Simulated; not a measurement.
# Neighbours in Rb, shell by shell

Rb (space group Im3̄m, No. 229), with a = 5.731 Å. This is the relaxed structure, by r²SCAN.

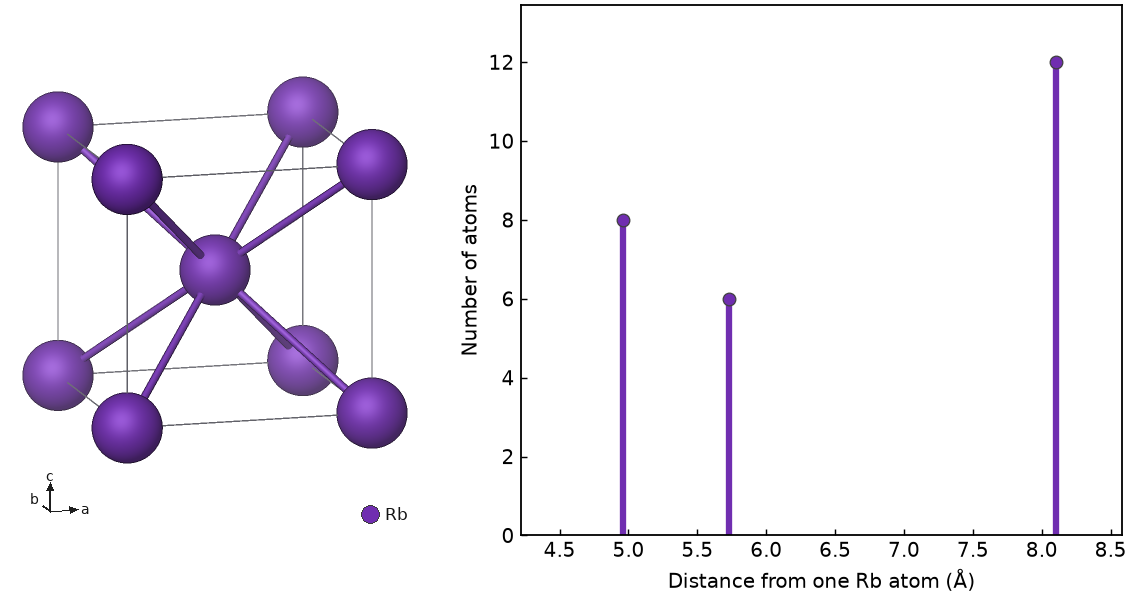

Counting outward from one Rb, the atoms come in shells: 8 Rb at 4.96 Å, 6 Rb at 5.73 Å and 12 Rb at 8.10 Å. Eight nearest neighbours with six more only 15 % farther out mark a body-centred cubic lattice. These are the distances at which a pair distribution function of the crystal peaks.

| distance (Å) | element | atoms |
| --- | --- | --- |
| 4.963 | Rb | 8 |
| 5.731 | Rb | 6 |
| 8.104 | Rb | 12 |

The run (cell relaxation, r2SCAN, Rb, 1 atom, k-mesh 10×10×10, cutoff 500 eV) took 14 s on 2 threads of Arm Neoverse V2, shared host.
